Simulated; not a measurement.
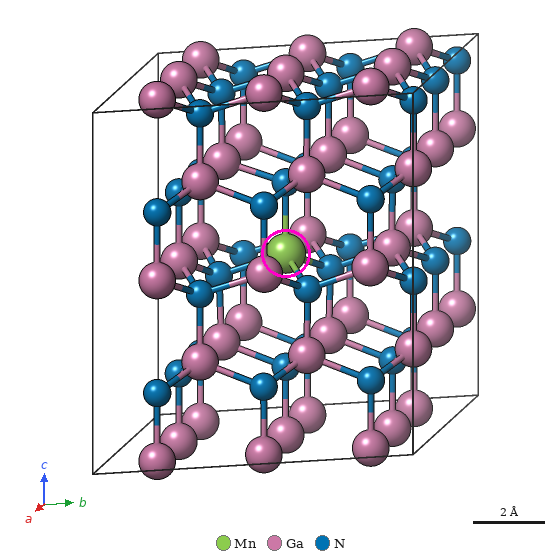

The image is a ball-and-stick drawing of a crystal, viewed slightly off an axis. The lines enclose the supercell; boundary atoms appear with their images. The host is GaN, in a cell of 72 sites, and the cell carries a charge of -1. A ring marks the defect's site.

Which defect is modelled here, and what are its neighbours?

Answer. Manganese on a gallium site (a substitutional impurity). It is bonded to four N in a tetrahedral arrangement at about 2.1 Å.

Method used: unnamed code, DFT PBE, scalar-relativistic, plane waves, PAW. It ran with a basis cut at 420 eV, k-mesh 2×2×2, Gaussian smearing of 0.01 eV, collinear spins.

Is there a net spin in the supercell?

Answer. Yes, 5.0 μB in the cell.

The atoms were relaxed in the host's cell with the program, DFT PBE, scalar-relativistic, plane waves, PAW.

Time and hardware: the PBE relaxation behind this (72 atoms in its input) took 2.2 min on 8 threads of Intel Xeon 6975P-C (Granite Rapids), with a peak memory of 13 GiB. The machine was shared, and the program was a development build.
